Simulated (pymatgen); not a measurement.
# X-ray and neutron powder patterns of MgV₂O₆

MgV₂O₆ in the orthorhombic space group Amm2; a = 5.224 Å, b = 5.461 Å and c = 9.888 Å (computed by DFT). Both patterns were computed from this one structure by kinematic theory, for Cu Kα radiation (1.5418 Å) and neutrons of 1.494 Å (nuclear scattering alone). The axis d doesn’t depend on the wavelength, so lines of the same planes stand at the same place.

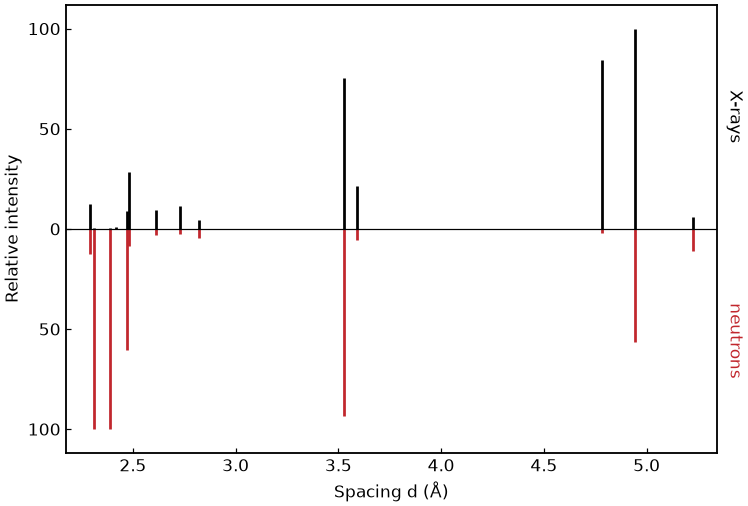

In the range that both cover, (002) (d = 4.944 Å) is the strongest line with X-rays and (202) (d = 2.310 Å) with neutrons. (202) goes from 1 % with X-rays to 100 % with neutrons. (011) goes from 84 % with X-rays to 2 % with neutrons. X-rays scatter from electrons, so V with 23 of them outweighs O with 8, and the atoms' scattering falls off towards small d. Neutrons scatter from nuclei, without such a fall-off, and with scattering lengths that have nothing to do with the number of electrons: −0.4 fm for V, 5.4 fm for Mg and 5.8 fm for O. The negative sign of V means a phase opposite to that of the other nuclei. Both patterns are scaled to their strongest line in the range shown; lines under about 2 % are missing. The run says nothing on whether this crystal structure is the stable one.

What the underlying runs cost (pymatgen, MgV2O6), all on 1 thread of Arm Neoverse V1, shared host:

| run | wall time |
| --- | --- |
| X-ray powder pattern | 1.5 s |
| neutron powder pattern | 1.5 s |
